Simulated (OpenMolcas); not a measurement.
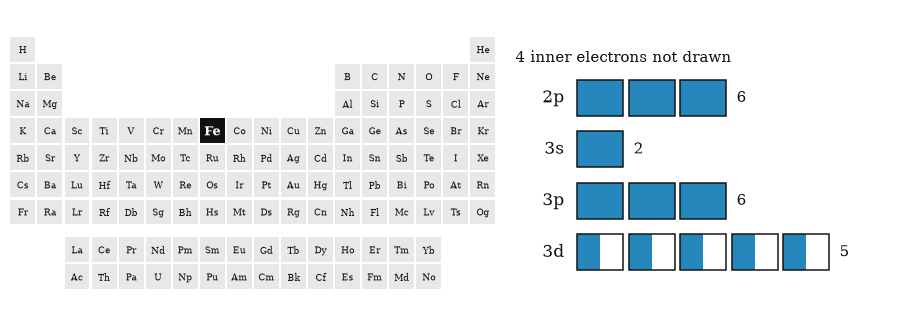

Left, the place of iron in the periodic table; right, the outer shells of the leading configuration of the lowest level: a box for each of the 2l + 1 orbitals, shaded by the share of the shell that is filled, with the electron count at the right.

**Run report: Fe³⁺, multiconfigurational calculation (part 1 of 2)**

System: Fe³⁺, among 6 point charges of −0.75 e at 1.78 Å, tetragonal octahedron (D4h), axial distortion 0.96, whose field is part of the energies.
Method: state-averaged CASSCF, active space 5 electrons in the shell 3d, basis ANO-RCC-VDZP, DKH2 scalar Hamiltonian, spin-orbit coupling by RASSI with atomic mean-field integrals (OpenMolcas).

## The input
```
&GATEWAY
Coord
1

Fe 0.0 0.0 0.0
Basis=ANO-RCC-VDZP
Group=XYZ
NoMove
AngMom=0.0 0.0 0.0
AMFI
XField
3 Angstrom 0
1.780000 0.000000 0.000000 -0.750000
0.000000 1.780000 0.000000 -0.750000
0.000000 0.000000 1.708800 -0.750000
&SEWARD
&RASSCF
FileOrb=start.orb
Symmetry=1
Spin=6
nActEl=5 0 0
Inactive=3 6
Ras2=5 0
CIRoot=1 1 1
SDav=1
CIMx=300
Iter=120 100
PrWF=0.3
OrbListing=Nothing
MaxOrb=0
>>> COPY $Project.JobIph JOB001
&RASSCF
FileOrb=start.orb
Symmetry=1
Spin=4
nActEl=5 0 0
Inactive=3 6
Ras2=5 0
CIRoot=24 24 1
SDav=24
CIMx=300
Iter=120 100
PrWF=0.3
OrbListing=Nothing
MaxOrb=0
>>> COPY $Project.JobIph JOB002
&RASSCF
FileOrb=start.orb
Symmetry=1
Spin=2
nActEl=5 0 0
Inactive=3 6
Ras2=5 0
CIRoot=75 75 1
SDav=75
CIMx=300
Iter=120 100
PrWF=0.3
OrbListing=Nothing
MaxOrb=0
>>> COPY $Project.JobIph JOB003
&RASSI
NrOfJobIphs=3 1 24 75
1
1 2 3 4 5 6 7 8 9 10 11 12 13 14 15 16 17 18 19 20 21 22 23 24
1 2 3 4 5 6 7 8 9 10 11 12 13 14 15 16 17 18 19 20 21 22 23 24 25 26 27
28 29 30 31 32 33 34 35 36 37 38 39 40 41 42 43 44 45 46 47 48 49 50 51
52 53 54 55 56 57 58 59 60 61 62 63 64 65 66 67 68 69 70 71 72 73 74 75
IphNames
JOB001
JOB002
JOB003
EJob
SpinOrbit
DIPRint=1.0
SOCoupling=1000.0
Subsets=2
Property=9
'ANGMOM' 1 'ANGMOM' 2 'ANGMOM' 3 'MLTPL  1' 1 'MLTPL  1' 2 'MLTPL  1' 3
'AMFI' 1 'AMFI' 2 'AMFI' 3
SOProperty=3
'ANGMOM' 1 'ANGMOM' 2 'ANGMOM' 3
```

The file start.orb holds starting orbitals from an earlier step. A driver script formed the levels outside the program, from RASSI's spin-orbit matrix and the active-space energies, averaged over the components of each term or state.

Launched with:
```bash
OMP_NUM_THREADS=1 MOLCAS_MEM=1689 MOLCAS_PROJECT=a pymolcas a.inp > a.log  # once for each step of the input, in one work folder
```

## Log (extracts)
```
--- SEWARD ---
Basis set label: FE.ANO-RCC...5S4P2D1F.

      Electronic valence basis set:
      ------------------
      Associated Effective Charge  26.000000 au
      Associated Actual Charge     26.000000 au
      Nuclear Model: Point charge

      Shell  nPrim  nBasis  Cartesian Spherical Contaminant
         s      21       5        X
         p      15       4        X
         d      10       2                 X
         f       6       1                 X
                  Relativistic Douglas-Kroll-Hess integrals:
                    - DKH order of Hamiltonian: 2
                    - DKH order of Properties : 0
                  Atomic mean-field integrals
--- RASSCF ---
Wave function specifications:
      -----------------------------

      Number of closed shell electrons          18
      Number of electrons in active shells       5
      Max number of holes in RAS1 space          0
      Max nr of electrons in RAS3 space          0
      Number of inactive orbitals                9
      Number of active orbitals                  5
      Number of secondary orbitals              20
      Spin quantum number                      2.5
      State symmetry                             1
Orbital specifications:
      -----------------------

      Symmetry species                           1   2
                                                ag  au
      Frozen orbitals                            0   0
      Inactive orbitals                          3   6
      Active orbitals                            5   0
      RAS1 orbitals                              0   0
      RAS2 orbitals                              5   0
      RAS3 orbitals                              0   0
      Secondary orbitals                         7  13
      Deleted orbitals                           0   0
      Number of basis functions                 15  19
      Number of CSFs                             1
      Number of root(s) required                 1
      Iter CI   SX   CI       RASSCF       Energy    max ROT     max BLB   max BLB  Level Ln srch  Step   QN
          iter iter root      energy       change     param      element    value   shift minimum  type update
 Nr of preliminary CI iterations:   1
      Total energies have been shifted. Add                -1000.00 au
        1   1    5    1  -273.26830772    0.00E+00  -1.90E-01*   6  12 2 -3.84E-01*  0.00   0.00    SX    NO
        2   1    6    1  -273.51161424   -2.43E-01* -6.32E-02    5  11 2  2.81E-01*  0.15   0.00    SX    NO
        3   1    5    1  -273.53906906   -2.75E-02* -4.28E-02    6  12 2 -9.61E-02*  0.00   0.00    SX    NO
        4   1    5    1  -273.54487910   -5.81E-03* -2.60E-02    5  11 2  6.78E-02*  0.07   0.00    SX    NO
        5   1    5    1  -273.54731132   -2.43E-03* -9.73E-03    6  12 2 -4.06E-02*  0.01   0.62    QN   YES
        6   1    4    1  -273.54876127   -1.45E-03* -2.20E-04    6  12 2 -1.08E-03*  0.03   1.02    QN   YES
        7   1    3    1  -273.54876211   -8.39E-07* -1.26E-05    6  12 2 -2.02E-05   0.03   1.01    QN   YES
        8   1    3    1  -273.54876211   -1.60E-10   5.08E-06    6  10 1  4.09E-06   0.03   0.75    QN   YES
      Convergence after  8 iterations
        9   1    3    1  -273.54876211   -3.43E-11   5.08E-06    6  12 2  1.12E-06   0.03   0.75    QN   YES
      Natural orbitals and occupation numbers for root  1
      sym 1:   1.000000   1.000000   1.000000   1.000000   1.000000
::    RASSCF root number  1 Total energy:  -1273.54876211
--- RASSCF ---
Wave function specifications:
      -----------------------------

      Number of closed shell electrons          18
      Number of electrons in active shells       5
      Max number of holes in RAS1 space          0
      Max nr of electrons in RAS3 space          0
      Number of inactive orbitals                9
      Number of active orbitals                  5
      Number of secondary orbitals              20
      Spin quantum number                      1.5
      State symmetry                             1
Orbital specifications:
      -----------------------

      Symmetry species                           1   2
                                                ag  au
      Frozen orbitals                            0   0
      Inactive orbitals                          3   6
      Active orbitals                            5   0
      RAS1 orbitals                              0   0
      RAS2 orbitals                              5   0
      RAS3 orbitals                              0   0
      Secondary orbitals                         7  13
      Deleted orbitals                           0   0
      Number of basis functions                 15  19
      Number of CSFs                            24
      Number of root(s) required                24
      Iter CI   SX   CI       RASSCF       Energy    max ROT     max BLB   max BLB  Level Ln srch  Step   QN
          iter iter root      energy       change     param      element    value   shift minimum  type update
 Nr of preliminary CI iterations:   1
      Total energies have been shifted. Add                -1000.00 au
        1   1    4    0  -273.33205538    0.00E+00   1.75E-02    6  13 1 -2.37E-02*  0.03   0.00    SX    NO
        2   1    5    0  -273.33318293   -1.13E-03*  7.89E-03    6  12 2 -2.48E-02*  0.00   0.00    SX    NO
        3   1    5    0  -273.33340467   -2.22E-04*  5.72E-03    6  12 2  1.31E-02*  0.02   0.00    SX    NO
        4   1    4    0  -273.33350026   -9.56E-05* -3.68E-03    6  12 2 -9.04E-03*  0.01   0.00    SX    NO
        5   1    4    0  -273.33354026   -4.00E-05*  1.46E-03    6  12 2  5.90E-03*  0.02   0.60    QN   YES
        6   1    3    0  -273.33357142   -3.12E-05* -1.51E-05    6  12 2  4.33E-05   0.01   1.01    QN   YES
        7   1    2    0  -273.33357142   -2.63E-09   2.67E-07    6  12 2 -1.37E-06   0.01   1.00    QN   YES
      Convergence after  7 iterations
        8   1    2    0  -273.33357142    2.27E-13   2.67E-07    4  11 2 -1.77E-07   0.01   1.00    QN   YES
      Natural orbitals and occupation numbers for root  1
      sym 1:   1.481016   1.112215   0.506740   1.012760   0.887269
      Natural orbitals and occupation numbers for root  2
      sym 1:   1.112215   1.481016   0.506740   1.012760   0.887269
      Natural orbitals and occupation numbers for root  3
      sym 1:   1.550922   1.000000   1.000000   1.000000   0.449078
::    RASSCF root number  1 Total energy:  -1273.38229315
::    RASSCF root number  2 Total energy:  -1273.38229315
::    RASSCF root number  3 Total energy:  -1273.38192890
::    RASSCF root number  4 Total energy:  -1273.37986156
::    RASSCF root number  5 Total energy:  -1273.37952018
::    RASSCF root number  6 Total energy:  -1273.37952018
::    RASSCF root number  7 Total energy:  -1273.37888797
::    RASSCF root number  8 Total energy:  -1273.37883797
::    RASSCF root number  9 Total energy:  -1273.37846347
::    RASSCF root number 10 Total energy:  -1273.34978888
::    RASSCF root number 11 Total energy:  -1273.34934282
::    RASSCF root number 12 Total energy:  -1273.34934282
::    RASSCF root number 13 Total energy:  -1273.33926009
::    RASSCF root number 14 Total energy:  -1273.33842654
::    RASSCF root number 15 Total energy:  -1273.33842654
::    RASSCF root number 16 Total energy:  -1273.33732267
::    RASSCF root number 17 Total energy:  -1273.33711316
::    RASSCF root number 18 Total energy:  -1273.26539575
::    RASSCF root number 19 Total energy:  -1273.26536231
::    RASSCF root number 20 Total energy:  -1273.26536231
::    RASSCF root number 21 Total energy:  -1273.26289840
::    RASSCF root number 22 Total energy:  -1273.26289840
::    RASSCF root number 23 Total energy:  -1273.26169227
::    RASSCF root number 24 Total energy:  -1273.26147457
--- RASSCF ---
Wave function specifications:
      -----------------------------

      Number of closed shell electrons          18
      Number of electrons in active shells       5
      Max number of holes in RAS1 space          0
      Max nr of electrons in RAS3 space          0
      Number of inactive orbitals                9
      Number of active orbitals                  5
      Number of secondary orbitals              20
      Spin quantum number                      0.5
      State symmetry                             1
Orbital specifications:
      -----------------------

      Symmetry species                           1   2
                                                ag  au
      Frozen orbitals                            0   0
      Inactive orbitals                          3   6
      Active orbitals                            5   0
      RAS1 orbitals                              0   0
      RAS2 orbitals                              5   0
      RAS3 orbitals                              0   0
      Secondary orbitals                         7  13
      Deleted orbitals                           0   0
      Number of basis functions                 15  19
      Number of CSFs                            75
      Number of root(s) required                75
      Iter CI   SX   CI       RASSCF       Energy    max ROT     max BLB   max BLB  Level Ln srch  Step   QN
          iter iter root      energy       change     param      element    value   shift minimum  type update
 Nr of preliminary CI iterations:   1
      Total energies have been shifted. Add                -1000.00 au
        1   1    4    0  -273.20537080    0.00E+00   8.40E-03    6  13 1 -1.21E-02*  0.01   0.00    SX    NO
        2   1    5    0  -273.20577154   -4.01E-04*  3.86E-03    6  12 2 -1.53E-02*  0.00   0.00    SX    NO
        3   1    4    0  -273.20585681   -8.53E-05*  2.81E-03    6  12 2  8.27E-03*  0.00   0.00    SX    NO
        4   1    4    0  -273.20589298   -3.62E-05*  1.85E-03    6  12 2 -5.79E-03*  0.00   0.00    SX    NO
        5   1    4    0  -273.20590923   -1.62E-05*  7.40E-04    6  12 2  3.85E-03*  0.00   0.60    LS   YES
        6   1    3    0  -273.20592243   -1.32E-05*  5.26E-06    6  13 1 -1.05E-05   0.00   1.00    QN   YES
        7   1    2    0  -273.20592243   -4.74E-10  -3.49E-07    6  12 2 -2.26E-06   0.00   1.07    QN   YES
      Convergence after  7 iterations
        8   1    2    0  -273.20592243   -5.46E-12  -3.49E-07    4  11 2 -1.50E-07   0.00   1.07    QN   YES
      Natural orbitals and occupation numbers for root  1
      sym 1:   0.665811   1.354413   1.329106   0.574886   1.075784
      Natural orbitals and occupation numbers for root  2
      sym 1:   1.354413   1.329106   0.574886   1.075784   0.665811
      Natural orbitals and occupation numbers for root  3
      sym 1:   1.330738   0.580444   1.330738   1.068409   0.689671
::    RASSCF root number  1 Total energy:  -1273.31086324
::    RASSCF root number  2 Total energy:  -1273.31086324
::    RASSCF root number  3 Total energy:  -1273.31053998
::    RASSCF root number  4 Total energy:  -1273.30955778
::    RASSCF root number  5 Total energy:  -1273.30873039
::    RASSCF root number  6 Total energy:  -1273.30873039
::    RASSCF root number  7 Total energy:  -1273.30851341
::    RASSCF root number  8 Total energy:  -1273.30842761
::    RASSCF root number  9 Total energy:  -1273.30842761
::    RASSCF root number 10 Total energy:  -1273.30828711
::    RASSCF root number 11 Total energy:  -1273.30782177
::    RASSCF root number 12 Total energy:  -1273.30778875
::    RASSCF root number 13 Total energy:  -1273.30658659
::    RASSCF root number 14 Total energy:  -1273.28236662
::    RASSCF root number 15 Total energy:  -1273.28236662
::    RASSCF root number 16 Total energy:  -1273.28127494
::    RASSCF root number 17 Total energy:  -1273.27659778
::    RASSCF root number 18 Total energy:  -1273.27628640
::    RASSCF root number 19 Total energy:  -1273.26994348
::    RASSCF root number 20 Total energy:  -1273.26965253
::    RASSCF root number 21 Total energy:  -1273.26965253
::    RASSCF root number 22 Total energy:  -1273.26775553
::    RASSCF root number 23 Total energy:  -1273.26578883
::    RASSCF root number 24 Total energy:  -1273.26428457
::    RASSCF root number 25 Total energy:  -1273.26428457
::    RASSCF root number 26 Total energy:  -1273.25416169
::    RASSCF root number 27 Total energy:  -1273.25303922
::    RASSCF root number 28 Total energy:  -1273.25297709
::    RASSCF root number 29 Total energy:  -1273.25297709
::    RASSCF root number 30 Total energy:  -1273.25102789
```

(Continued in part 2.) Outcome of the run: converged.

Cost: the OpenMolcas run behind this needed 22 s on one thread (processor not recorded).
